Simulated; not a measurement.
# Sn2PI: one candidate of a structure search, part 4 of 4

The task: take a trial cell of Sn2PI to zero force and stress.

DFT PBE, scalar-relativistic, plane waves, PAW. Earlier steps stand in the parts before.

## 5. A run with other settings

input.yaml

```yaml
crystal:
  lattice:
    - [3.9686910247, -3.056e-07, 0.0]
    - [-1.9843452477, 3.4369874, 0.0]
    - [0.0, 0.0, 36.9088187404]
  atoms:
    - { symbol: Sn, position: [0.0, 0.0, 0.2360226937] }
    - { symbol: Sn, position: [0.0, 0.0, 0.322932573] }
    - { symbol: P, position: [0.6666666667, 0.3333333333, 0.3539638817] }
    - { symbol: I, position: [0.6666666667, 0.3333333333, 0.1761612711] }
  periodic: [true, true, false]
basis:
  ecutwfc: 420
kpoints:
  mp_grid: { grid: [12, 12, 1] }
hamiltonian:
  xc: pbe
scf:
  occupations: { method: gaussian, width: 0.1 }
  max_iter: 5
output:
  forces: true
  eigenvalues: true
  stress: true
```

Run with:

```bash
dft run input.yaml --threads 1 --pin off --max-ram 2560MiB --backend cpu --events-out ev --progress --plain --runs-dir out
```

The program printed:

```text
Warning: RAYON_NUM_THREADS=1 ignored (pool sized by the plan → 1); use --threads N
Engine: dft, aarch64-unknown-linux-gnu
Pseudopotentials: kind: paw
Pseudopotential: Sn, paw, valence charge 14, recommended cutoff 420 eV (normal), Sn.paw
Pseudopotential: P, paw, valence charge 5, recommended cutoff 420 eV (normal), P.paw
Pseudopotential: I, paw, valence charge 17, recommended cutoff 420 eV (normal), I.paw
Functional definition: PBE
  parameter kappa = 0.804
  parameter beta = 0.06672455060314922
  exchange = pbe_x(kappa = kappa, mu = beta*pi^2/3)
  correlation = pbe_c(beta = beta)
Crystal: 4 atoms, lattice volume = 503.449 Å³
Basis set: ecut = 420 eV, 9963 PW (Γ), exchange–correlation on 54×54×500 points (8 copies of the dense FFT grid, shifted against one another)
Bands: 30, of which v1, the nominal top of the filled ones, is band 25 counted from 1 (24 counted from 0)
Symmetry: 6 space group operations
Space group: P3m1 (ITA 156), of the structure as read, at distance tolerance 8.0e-5 Å
k-points: 19 of 144 (time reversal used)
Non-local potential: Sn, projectors of the file, l = 0: 2, l = 1: 2, l = 2: 2, l = 3: 2
Non-local potential: P, projectors of the file, l = 0: 2, l = 1: 2, l = 2: 2
Non-local potential: I, projectors of the file, l = 0: 2, l = 1: 2, l = 2: 2, l = 3: 2
PAW form: soft (Blöchl's): semilocal exchange-correlation on the pseudo side does not see the compensation charge
PAW one-centre angular grid: Sn, 590 points (default); XC on 64 Gauss nodes
PAW one-centre angular grid: P, 110 points (default); XC on 64 Gauss nodes
PAW one-centre angular grid: I, 590 points (default); XC on 64 Gauss nodes
Initial density: superposition of atomic densities (neutral atoms: chi_scale 0, normalization atom), corrected by the library's trained network
Initial wavefunctions: pseudopotential atomic-orbital guess
Functional: x = pbe(κ = 0.804, μ = 0.2195149727645171), c = pbe(β = 0.06672455060314922)
SCF iter   1: F=—  HF=-20316.445111 eV  |F-HF|=—  |Δ(HF+E_count)|=         —  Δρ=1.82e-3  dr2=9.73e-2  ethr=1.77e-3  ⟨swp⟩=14.8  Hψ=4065  notcnv=0
preconditioner: auto → LDOS  [metal: Δε(μ)=0.055 eV  Ē_g=7.457 eV  σ=0.100 eV  W_gap=0.29  n_scr=38 (ndim 8)  ℏωp=7.4 eV  f_vac=0.716  D(μ)=3.45/eV (n_scr^D=12)  β→1.0]
SCF iter   2: F=—  HF=-20316.438629 eV  |F-HF|=—  |Δ(HF+E_count)|=   6.48e-3  Δρ=8.18e-4  dr2=2.17e-2  ethr=1.95e-4  ⟨swp⟩=2.5  Hψ=982  notcnv=0  defer=7
SCF iter   3: F=—  HF=-20316.437538 eV  |F-HF|=—  |Δ(HF+E_count)|=   1.09e-3  Δρ=6.78e-4  dr2=5.81e-3  ethr=4.34e-5  ⟨swp⟩=10.6  Hψ=4503  notcnv=0
SCF iter   4: F=—  HF=-20316.436029 eV  |F-HF|=—  |Δ(HF+E_count)|=   1.51e-3  Δρ=1.82e-4  dr2=7.99e-4  ethr=1.16e-5  ⟨swp⟩=8.5  Hψ=3700  notcnv=0
SCF iter   5: F=—  HF=-20316.435988 eV  |F-HF|=—  |Δ(HF+E_count)|=   4.07e-5  Δρ=9.51e-5  dr2=2.26e-4  ethr=1.60e-6  ⟨swp⟩=6.3  Hψ=2969  notcnv=0
Error: did not converge after 5 iterations: dr2 = 2.26e-4 (threshold 1.00e-7), under the density mixer `msr1`, which `scf.mixing.algorithm: auto` chose by the deck's other keys (type `scf.mixing.algorithm: msr1` to keep it); raise `scf.max_iter`, which need not help a stalled SCF, or adjust the mixing (`scf.mixing`) or, under a smearing, its width (`scf.occupations.width`, in either direction: another width is another result); this SCF holds its density and magnetisation to the symmetry operations that it keeps, and cannot end on a state that breaks one of them: if the state sought breaks one, re-run with `crystal.symmetry.detect: false`, without `crystal.symmetry.time_reversal: true`, on a non-collinear deck whose state breaks time reversal, with `crystal.symmetry.time_reversal: false` beside it (there exact exchange or a DFT+U term alone can polarise the run; a magnetic state wants starting moments), where the deck allows it (that run may end on another state, and need not converge either); this run sums exchange and correlation on more points than the dense box has (`basis.xc_grid`), where a deck that converges on the dense box may not converge: try another level (where the key is left out runs that use forces, runs that use the stress, dielectric runs by a finite field, finite-displacement phonons, runs of phonons.displacement_patterns under a GGA or a meta-GGA, phonons by method: dfpt, dielectric runs by the response, runs on support functions, runs on PAW files under a meta-GGA or a hybrid on one, runs at kind: all_electron or under a hybrid on a GGA, runs under a text's formulas of a gradient, and runs on PAW files that evaluate rPW86 or Becke's exchange or LYP's correlation can take a finer level, which can go by the root key accuracy; a number is taken as typed), or, where it is served, `1`, the dense box, on which forces and the stress change with where the atoms sit on the grid; a lower level also moves a field's Born charges, by the response (dielectric, § Limitations, in the input reference) or by a finite field; under a meta-GGA, try another mixer (`scf.mixing.algorithm: anderson` or `broyden`); mind that the stability of the state on which such a run converges can go unchecked at the default of `scf.lower_state_search`; see `basis.xc_grid`, Limitations — the other mixer that `auto` picks from is left to try (`scf.mixing.algorithm: broyden`); it can need more iterations, either can converge an SCF that the other leaves open, and the two can end on different states; the input reference at `scf.mixing.algorithm` says more, and from which start to try it
```

Run time: 50 s. Hardware: 1 thread of Arm Neoverse N1, shared host; peak memory 0.62 GiB.

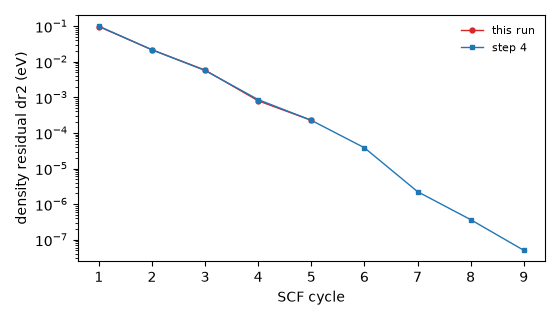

Residual by cycle in both runs.

## 6. Why it ended so

No self-consistency after 5 cycles. The density residual dr2 fell from 0.0973 to 2.3e-4 eV (threshold 1.0e-7) and was still falling. Nothing that it prints is a result.

Look at the input: scf.max_iter is 5. The run was allowed too few self-consistency cycles to reach its threshold.

The cure: delete scf.max_iter (the default then holds).

## 7. Relaxation repeated from the relaxed cell

input.yaml

```yaml
crystal:
  lattice:
    - [3.9686910247, -3.056e-07, 0.0]
    - [-1.9843452477, 3.4369874, 0.0]
    - [0.0, 0.0, 36.9088187404]
  atoms:
    - { symbol: Sn, position: [0.0, 0.0, 0.2360226937] }
    - { symbol: Sn, position: [0.0, 0.0, 0.322932573] }
    - { symbol: P, position: [0.6666666667, 0.3333333333, 0.3539638817] }
    - { symbol: I, position: [0.6666666667, 0.3333333333, 0.1761612711] }
  periodic: [true, true, false]
basis:
  ecutwfc: 420
kpoints:
  mp_grid: { grid: [12, 12, 1] }
hamiltonian:
  xc: pbe
scf:
  occupations: { method: gaussian, width: 0.1 }
output:
  forces: true
  stress: true
  eigenvalues: true
  write_density: true
  write_potential: true
  elf: true
  volumetric_format: npy
relax:
  adjacent_minimum: "off"
  f_tol: 0.01
  max_steps: 80
  cell: { stress_2d_tol: 0.02 }
```

Run with:

```bash
dft run input.yaml --threads 1 --pin off --max-ram 2560MiB --backend cpu --events-out ev --progress --plain --runs-dir out
```

The program printed, cut to the lines that bear on the results:

```text
Warning: RAYON_NUM_THREADS=1 ignored (pool sized by the plan → 1); use --threads N
[...]
Pseudopotentials: kind: paw
Pseudopotential: Sn, paw, valence charge 14, recommended cutoff 420 eV (normal), Sn.paw
Pseudopotential: P, paw, valence charge 5, recommended cutoff 420 eV (normal), P.paw
Pseudopotential: I, paw, valence charge 17, recommended cutoff 420 eV (normal), I.paw
Functional definition: PBE
[...]
Crystal: 4 atoms, lattice volume = 503.449 Å³
[...]
  cell:  # Å, volume = 503.4489 Å³
    - [3.9686910247222307, -3.055957487717445e-7, 0.0]
    - [-1.9843452477074337, 3.436987399978622, 0.0]
    - [0.0, 0.0, 36.9088187404]
  atoms:
    - { symbol: Sn, position: [-3.700743415524895e-17, 0.0, 0.23602269369999998] }
    - { symbol: Sn, position: [-3.700743415524895e-17, 0.0, 0.322932573] }
    - { symbol: P, position: [0.6666666666666667, 0.33333333333333326, 0.3539638817] }
    - { symbol: I, position: [0.6666666666666667, 0.33333333333333326, 0.1761612711] }
```

Wall time 2.3 min (1 thread of Arm Neoverse N1, shared host); peak memory 0.69 GiB.

Relaxation path:

```
step  energy from step 1 (eV/cell)  largest force component (eV/Å)  area (Å²)
   1                        0.0000                          0.0012     13.640
   2                        0.0000                          0.0013     13.640
```

Step 1 is the start. The plane-wave basis is chosen anew at step 2, where the geometry repeats and the energy can jump.

```
                                               before          after
                                 a (Å)          3.969          3.969
                                 b (Å)          3.969          3.969
                                 γ (°)          120.0          120.0
                        area (Å²/atom)           3.41           3.41
thickness between outermost nuclei (Å)           6.56           6.56
                 shortest distance (Å)          2.562          2.562
                           layer group  p3m1 (No. 69)  p3m1 (No. 69)
```

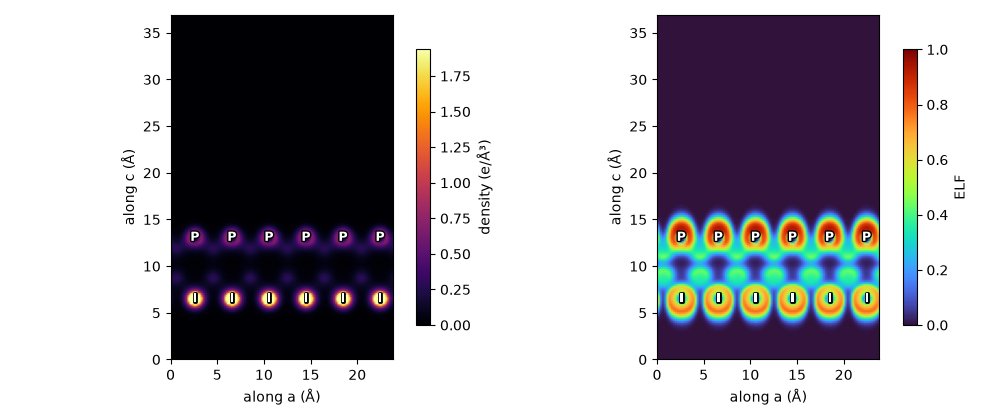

Density (left) and ELF (right) in a lattice plane of the grid's cell (edges 3.97 and 36.91 Å, at 0.333 of the third edge), which holds P and I. Only atoms in the plane are labelled; the density scale stops at 1.94 e/Å³. Both are smooth fields of the valence electrons: close to the nuclei they are not physical.

The highest ELF values outside the cores: 0.93 beside P, off the lines to its neighbours, 1.1 Å from P; 0.88 on the P–Sn line, 0.9 Å from P; 0.78 beside I, off the lines to its neighbours, 1.3 Å from I.

## 8. Variant: symmetry.detect false

input.yaml, as its differences from that of step 7:

```diff
@@ -11,2 +11,3 @@
   periodic: [true, true, false]
+  symmetry: { detect: false }
 basis:
@@ -21,12 +22,3 @@
   forces: true
+  eigenvalues: true
   stress: true
-  eigenvalues: true
-  write_density: true
-  write_potential: true
-  elf: true
-  volumetric_format: npy
-relax:
-  adjacent_minimum: "off"
-  f_tol: 0.01
-  max_steps: 80
-  cell: { stress_2d_tol: 0.02 }
```

Run with:

```bash
dft run input.yaml --threads 1 --pin off --max-ram 2560MiB --backend cpu --events-out ev --progress --plain --runs-dir out
```

The program printed, cut to the lines that bear on the results:

```text
Warning: RAYON_NUM_THREADS=1 ignored (pool sized by the plan → 1); use --threads N
[...]
Pseudopotentials: kind: paw
Pseudopotential: Sn, paw, valence charge 14, recommended cutoff 420 eV (normal), Sn.paw
Pseudopotential: P, paw, valence charge 5, recommended cutoff 420 eV (normal), P.paw
Pseudopotential: I, paw, valence charge 17, recommended cutoff 420 eV (normal), I.paw
Functional definition: PBE
[...]
Crystal: 4 atoms, lattice volume = 503.449 Å³
[...]
  atom   2  Sn     0.00000013     0.00000008     0.00088247
  atom   3  P     -0.00000050     0.00000000    -0.00027161
  atom   4  I      0.00000002     0.00000007    -0.00116940
[...]
--- 2D stress c σ (N/m, compression-positive) ---
       -0.004001      -0.000000      -0.000000
       -0.000000      -0.004001       0.000000
        0.000000       0.000000       0.000000
  P = ½ c Tr σ = -0.0040 N/m
--- Band table (eV; the first three rows and the last of 74) ---
[...]
  ° read free of the cell's end (the report's vacuum.weakly_bound_levels)
```

Run time: 3.2 min. Hardware: 1 thread of Arm Neoverse N1, shared host; peak memory 1.1 GiB.

| run | ending | energy change | gap (eV) | force (eV/Å) | cycles | time |
| --- | --- | --- | --- | --- | --- | --- |
| step 7 | converged | 0 | 0.00 | 0.00 | - | 2.3 min |
| variant | converged | 0.0 meV/atom | 0.00 | 0.00 | 9 | 3.2 min |

With the changed use of symmetry the energy agrees within 0.5 meV/atom.

## 9. Outcome

The summary covers parts 1 to 4. Changes of volume or cell count from the first structure of part 1.

| quantity | value |
| --- | --- |
| symmetry at the end (tolerance 0.05 Å) | layer group p3m1 (No. 69) |
| relaxed cell | a = 3.969 Å, b = 3.969 Å, γ = 120.0° |
| area | 3.41 Å²/atom |
| thickness between outermost nuclei | 6.56 Å |
| energy over the elements, grey Sn, black P | +0.15 eV/atom |
| gap on the mesh | none (metal) |

What this shows: The layer group p3m1 (No. 69) is kept, and the area per atom shrinks by 9.0 % from the first guess. The formation energy is positive, so the separate elements lie lower. No finished test with a distortion of lower symmetry is shown, so the end may be a saddle point. Spin-orbit coupling is left out for I.
